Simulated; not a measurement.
## Single-point calculation of LiB₆N₆ (charge +1)

The run: single-point calculation of LiB₆N₆ (defect cell, 13 atoms in the cell, total charge +1). Method and program: DFT LDA+D3(BJ), scalar-relativistic, plane waves, PAW, PAW set soft_1, no spin polarisation.

The structure derives from a Materials Project entry. Figures and captions count atoms from 1; the log counts them from 0 in places.

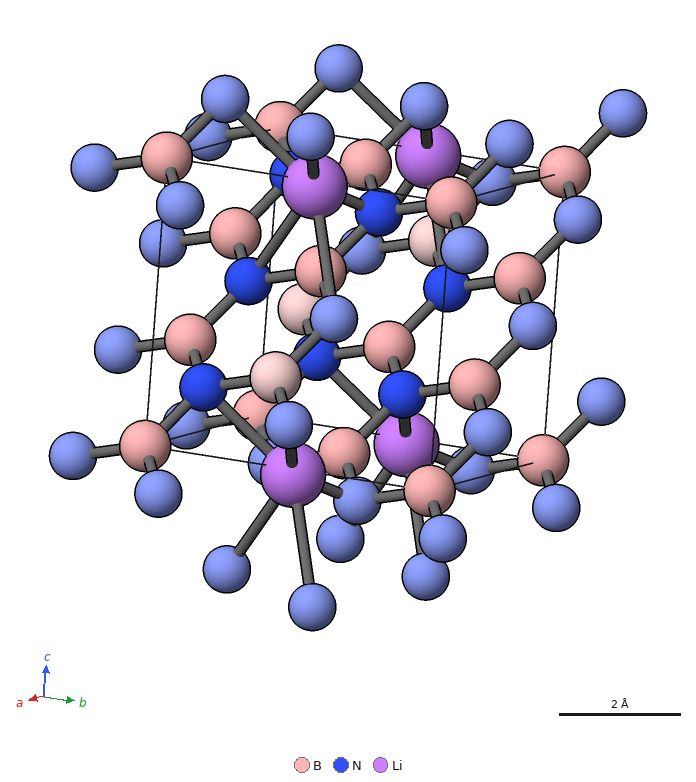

Fig. 1: The structure (ball-and-stick view of the cell of the calculation, seen slightly off an axis; neighbours outside the cell are drawn fainter).

Input:
```yaml
crystal:
  lattice:
    - [-1.2408931374, 3.5821499345, -2.9841496014]
    - [3.7226794122, 0.7164299869, 2.9841496014]
    - [2.4817862748, -2.8657199476, -2.9841496014]
  atoms:
    - { symbol: B, position: [0.3332959209, 1.60339e-05, 0.6666239096] }
    - { symbol: B, position: [0.6666292542, 1.60339e-05, 0.3332905763] }
    - { symbol: B, position: [0.9999625876, 1.60339e-05, 0.9999572429] }
    - { symbol: B, position: [0.8332959209, 0.5000160339, 0.6666239096] }
    - { symbol: B, position: [0.1666292542, 0.5000160339, 0.3332905763] }
    - { symbol: B, position: [0.4999625876, 0.5000160339, 0.9999572429] }
    - { symbol: "N", position: [0.9455322458, 0.1662004661, 0.2234654237] }
    - { symbol: "N", position: [0.2788655791, 0.1662004661, 0.8901320904] }
    - { symbol: "N", position: [0.6121989124, 0.1662004661, 0.5567987571] }
    - { symbol: "N", position: [0.4455322458, 0.6662004661, 0.2234654237] }
    - { symbol: "N", position: [0.7788655791, 0.6662004661, 0.8901320904] }
    - { symbol: "N", position: [0.1121989124, 0.6662004661, 0.5567987571] }
    - { symbol: Li, position: [0.944407032, 0.5000160339, 0.9721794652] }
total_charge: 1
basis:
  ecutwfc: 420
kpoints:
  mp_grid: { grid: [6, 6, 4] }
hamiltonian:
  xc: lda
  pseudopotentials: { kind: paw, paw: { folder: soft_1 } }
  dispersion: d3bj
scf:
  occupations: { method: gaussian, width: 0.05 }
output:
  forces: true
  stress: true
  eigenvalues: true
  write_density: true
  write_potential: true
  elf: true
  volumetric_format: npy
```

Run on 4 threads of Intel Xeon (Sapphire Rapids), 32 GiB of memory available, shared host.

Command:
```bash
dft run input.yaml --threads 4 --pin off --max-ram 8192MiB --backend cpu --events-out ev --progress --plain --runs-dir out
```

Output:
```
Warning: [file] the record states the generating functional pbe (its physics header spells it `PBE`), which answers neither for hamiltonian.xc's functional nor for the lda family's — results may be inconsistent (PPs are generated against a specific XC)
Warning: [file] the record states the generating functional pbe (its physics header spells it `PBE`), which answers neither for hamiltonian.xc's functional nor for the lda family's — results may be inconsistent (PPs are generated against a specific XC)
Warning: [file] the record states the generating functional pbe (its physics header spells it `PBE`), which answers neither for hamiltonian.xc's functional nor for the lda family's — results may be inconsistent (PPs are generated against a specific XC)
Warning: the engine holds no damping parameters fitted to this dispersion correction and functional, so the run takes those fitted to pbe (hamiltonian.dispersion, under Limitations)
Engine: dft, x86_64-unknown-linux-gnu
Pseudopotentials: kind: paw
Pseudopotential: B, paw, valence charge 3, recommended cutoff 420 eV (normal), [file]
Pseudopotential: N, paw, valence charge 5, recommended cutoff 420 eV (normal), [file]
Pseudopotential: Li, paw, valence charge 3, recommended cutoff 420 eV (normal), [file]
Functional definition: SPW92
  exchange = slater_x
  correlation = pw_c
Crystal: 13 atoms, lattice volume = 95.506 Å³
Basis set: ecut = 420 eV, 1853 PW (Γ)
Bands: 38, of which v1, the nominal top of the filled ones, is band 25 counted from 1 (24 counted from 0)
Symmetry: 1 space group operations
Space group: P1 (ITA 1), of the structure as read, at distance tolerance 4.6e-5 Å
k-points: 76 of 144 (time reversal used)
Non-local potential: B, projectors of the file, l = 0: 2, l = 1: 2, l = 2: 1
Non-local potential: N, projectors of the file, l = 0: 2, l = 1: 2, l = 2: 1
Non-local potential: Li, projectors of the file, l = 0: 3, l = 1: 2, l = 2: 1
PAW form: soft (Blöchl's): semilocal exchange-correlation on the pseudo side does not see the compensation charge
PAW frozen core: B, regenerated for the run's functional, and the local potential with it (the file was generated under x = pbe(κ = 0.804, μ = 0.2195149727645171), c = pbe(β = 0.06672455060314922))
PAW frozen core: N, regenerated for the run's functional, and the local potential with it (the file was generated under x = pbe(κ = 0.804, μ = 0.2195149727645171), c = pbe(β = 0.06672455060314922))
PAW one-centre angular grid: B, 110 points (default); XC on 64 Gauss nodes
PAW one-centre angular grid: N, 110 points (default); XC on 64 Gauss nodes
PAW one-centre angular grid: Li, 110 points (default); XC on 64 Gauss nodes
Initial density: superposition of atomic densities (chi_scale 0.1, normalization cell, long waves kept (reshape's long-wave potential 0.03 eV rms))
Initial wavefunctions: pseudopotential atomic-orbital guess
Functional: x = slater, c = lda
SCF iter   1: F=—  HF=-3378.682419 eV  |F-HF|=—  |Δ(HF+E_count)|=         —  Δρ=1.76e-1  dr2=2.94e1  ethr=3.10e-3  ⟨swp⟩=6.1  Hψ=13877  notcnv=0  defer=140
preconditioner: auto → Resta (q_TF=auto, 2.449 Å⁻¹)  ε∞=3.3  [insulator: Δε(μ)=4.042 eV  Ē_g=17.326 eV  σ=0.050 eV  W_gap=1.00  n_scr=20 (ndim 8)  ℏωp=26.3 eV  f_vac=0.000  D(μ)=0.00/eV (n_scr^D=0)  ε∞_Penn≈3.3]
SCF iter   2: F=—  HF=-3368.933964 eV  |F-HF|=—  |Δ(HF+E_count)|=    9.75e0  Δρ=6.93e-2  dr2=4.17e0  ethr=3.10e-3  ⟨swp⟩=3.9  Hψ=7728  notcnv=0  defer=614
SCF iter   3: F=—  HF=-3367.348551 eV  |F-HF|=—  |Δ(HF+E_count)|=    1.59e0  Δρ=2.49e-2  dr2=6.39e-1  ethr=3.10e-3  ⟨swp⟩=2.7  Hψ=4655  notcnv=0  defer=611
SCF iter   4: F=—  HF=-3367.088595 eV  |F-HF|=—  |Δ(HF+E_count)|=   2.60e-1  Δρ=4.32e-3  dr2=1.44e-2  ethr=1.28e-3  ⟨swp⟩=2.9  Hψ=5234  notcnv=0  defer=593
SCF iter   5: F=—  HF=-3367.088695 eV  |F-HF|=—  |Δ(HF+E_count)|=   9.98e-5  Δρ=1.92e-3  dr2=2.89e-3  ethr=2.89e-5  ⟨swp⟩=2.2  Hψ=4476  notcnv=0  defer=593
SCF iter   6: F=—  HF=-3367.088488 eV  |F-HF|=—  |Δ(HF+E_count)|=   2.07e-4  Δρ=5.24e-4  dr2=2.17e-4  ethr=5.77e-6  ⟨swp⟩=2.0  Hψ=4109  notcnv=0  defer=593
SCF iter   7: F=—  HF=-3367.088481 eV  |F-HF|=—  |Δ(HF+E_count)|=   7.14e-6  Δρ=8.86e-5  dr2=4.16e-6  ethr=4.33e-7  ⟨swp⟩=2.0  Hψ=3864  notcnv=0  defer=593
SCF iter   8: F=—  HF=-3367.088485 eV  |F-HF|=—  |Δ(HF+E_count)|=   4.41e-6  Δρ=3.16e-5  dr2=8.09e-7  ethr=8.32e-9  ⟨swp⟩=2.0  Hψ=4260  notcnv=0  defer=593
SCF iter   9: F=-3367.088485 eV  HF=-3367.088485 eV  |F-HF|=1.45e-8  |Δ(HF+E_count)|=   1.73e-7  Δρ=7.32e-6  dr2=3.75e-8  ethr=2.00e-10  ⟨swp⟩=16.2  Hψ=25959  notcnv=0
SCF 1 converged in 9 iterations: F = -3367.088485 eV  dr2 = 3.75e-8
  greatest PAW one-centre occupation: 1.001 electrons in one spin orbital (limit 2), on the Li atom at site 12 (counted from 0), in its partial waves of l = 0
```

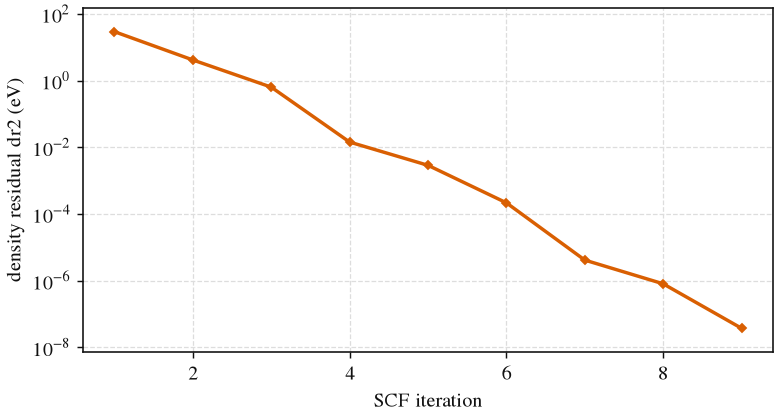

Fig. 2: Convergence of the self-consistent field: density residual dr2 against the SCF iteration. The residual falls at every step.

```
SCF converged after 9 iterations
Free energy (F): -3367.088485 eV
Harris-Foulkes:  -3367.088485 eV  (|F-HF|=1.45e-8)
Internal energy: -3367.088485 eV  (E = F + TS)
E sigma→0 (E₀):  -3367.088485 eV
Fermi energy:    8.089109 eV
--- Per-component energies (eV) ---
  E_band       = -113.450121
  E_kinetic    = 1109.535550
  E_local      = -1763.687376  (includes V_loc(G=0)·N_el)
  E_nonlocal   = 254.103131
  E_hartree    = 570.274770
  E_xc         = -551.324945
  E_vxc        = -683.913834  (∫ρ·V_xc dr)
  E_paw        = -1174.936713  (= ΣΔE_a)
  E_vpaw       = -170.044099  (= ΣTr[D̂ρ^β])
  E_aug_tail   = 0.006035  (compensation charges beyond the density's cutoff)
  E_ewald      = -1809.452864
  E_disp       = -2.361342  (pairwise vdW)
  E_core_change = 0.755270  (= ΣΔE_core)
  E_smearing   = -0.000000  (= −TS)
  E_closure    = -0.000000  (closes the sum)
  E_deformation_potential = 17.134041  (in the stress; not in F)
  Σ components = -3367.088485   (vs F -3367.088485, Δ=0.00e0)
--- Forces (eV/Å), atoms counted from 1 ---
  atom   1  B      0.13469865    -0.10274009     0.24964956
  atom   2  B      0.10653618    -0.03038364    -0.10838392
  atom   3  B      0.13681118     0.37920613     0.12414305
  atom   4  B     -3.64949960     2.72922775     8.15647313
  atom   5  B      0.68909378    -0.28975644    -3.02389283
  atom   6  B     -0.08974013    -0.56702081     0.36206698
  atom   7  N      0.22055995     0.14231077     0.51385225
  atom   8  N      0.10935218    -0.02113598    -0.02458729
  atom   9  N      0.89730285     0.18889069    -0.50458727
  atom  10  N     -0.07390236    -0.31223205     0.61182085
  atom  11  N      3.51608919    -1.22782592     7.21277146
  atom  12  N      0.09003988    -0.68286430    -0.17699114
  atom  13  Li    -2.08736535    -0.20566531   -13.39225908
  max |Σ_I F_I| component: 7.57e-5 eV/Å
--- Stress (GPa, compression-positive) ---
       18.426125      -4.650509       1.095219
       -4.650509      13.332303       2.376553
        1.095218       2.376553      43.831214
  P = ⅓ Tr σ = 25.1965 GPa (251.965 kbar)
--- Band table (eV; the first three rows and the last of 76) ---
  k-point 0: bands = ["-37.6532", "-11.4454", "-9.2669", "-8.9753", "-8.1303", "-8.0343", "-7.9975", "-2.7063", "-1.9375", "-1.7665", "-0.6974", "-0.5714", "0.9000", "1.0757", "2.1608", "2.2632", "2.5961", "2.6630", "2.8041", "2.8430", "4.3231", "4.7863", "5.0873", "5.1216", "5.9505", "10.9625", "11.7967", "12.1292", "12.4386", "13.8933", "13.9398", "16.4596", "16.8194", "16.8894", "17.6548", "18.1393", "18.1904", "18.6360"]
  k-point 1: bands = ["-37.6532", "-11.2572", "-9.9608", "-8.5199", "-8.0846", "-8.0230", "-7.9488", "-2.5695", "-2.4018", "-1.9104", "-1.3017", "0.2687", "1.0060", "1.7146", "1.9350", "1.9761", "2.2565", "2.4493", "3.4378", "3.7616", "4.1677", "4.5089", "4.8593", "5.3935", "5.4429", "10.7469", "11.6747", "11.9982", "12.2479", "13.4078", "15.4792", "16.4588", "16.7041", "17.0781", "17.3119", "18.0520", "18.3616", "18.7574"]
  k-point 2: bands = ["-37.6532", "-10.7588", "-10.6924", "-8.3831", "-8.0875", "-7.9969", "-7.8145", "-2.7567", "-2.4281", "-1.8638", "-1.7723", "0.7991", "1.0820", "1.5828", "2.0110", "2.0943", "2.2555", "3.0393", "3.1572", "4.1860", "4.2393", "4.3434", "4.7273", "4.7746", "5.8962", "9.7313", "11.4226", "12.0069", "12.1500", "15.0037", "15.4401", "16.2874", "16.5425", "17.5473", "17.8524", "17.9437", "18.2008", "18.6584"]
  k-point 75: bands = ["-37.6531", "-10.9772", "-9.4848", "-9.3813", "-8.2484", "-8.1942", "-7.9230", "-2.5967", "-1.8618", "-1.6677", "-0.5976", "-0.4052", "-0.3099", "1.0217", "1.0768", "2.1186", "2.7166", "2.8222", "4.4315", "4.8231", "4.8980", "5.0442", "5.0563", "5.7853", "5.8278", "10.0872", "10.6032", "11.3518", "12.9242", "13.3887", "15.1058", "15.5821", "16.0999", "16.9041", "17.4192", "17.5484", "17.8287", "17.9976"]
```

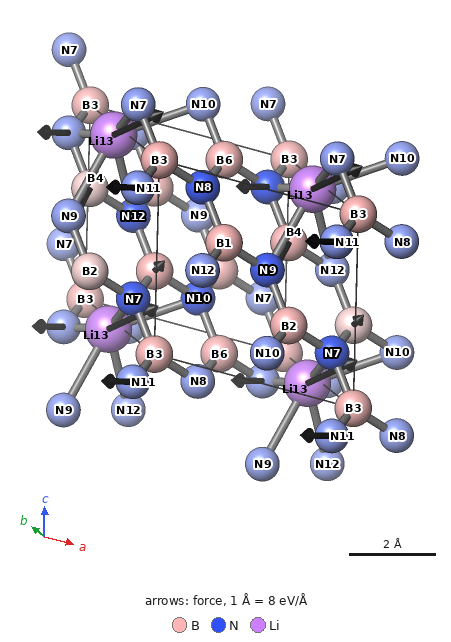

Fig. 3: Forces on the atoms as black arrows (ball-and-stick view of the cell of the calculation, seen slightly off an axis; neighbours outside the cell are drawn fainter; atoms are numbered from 1 in the order of the input); the smallest are left out. The largest act on Li13 (13.56 eV/Å); B4 (9.34 eV/Å); N11 (8.12 eV/Å). The geometry is not a stationary point of this energy.

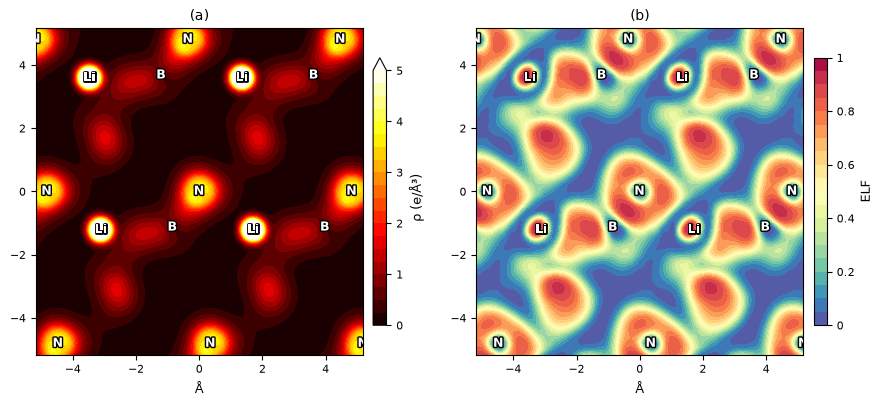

Fig. 4: (a) valence charge density (pseudo); (b) ELF on the (100) plane of the calculation cell. Atoms in the plane: B, N and Li. B–N (1.43 Å): the density is about 1.8 e/Å³ at the midpoint; the ELF peaks at about 0.95 between the atoms, which marks a shared but strongly polarised pair. Away from the nuclei the density in this plane falls to 0.04 e/Å³ at its lowest. The strong features right at Li lie inside the PAW spheres (semicore, d or f shells) and say nothing about bonding. In a PAW calculation such maps are meaningful between the atoms, not at the nuclei.

Key numbers:

```csv
quantity,value
outcome,converged
electrons treated,50
free energy,−3367.0885 eV
Fermi energy,8.089 eV
gap on the k-point mesh,3.28 eV
pressure,25.20 GPa
largest force (length of the vector),13.556 eV/Å
wall time,6.9 s (CPU time 26 s)
peak memory,0.57 GiB
```

Remarks:

Notes on the run: the PAW datasets were made with another functional; the dispersion correction has no parameters fitted for this combination and takes those fitted for PBE.
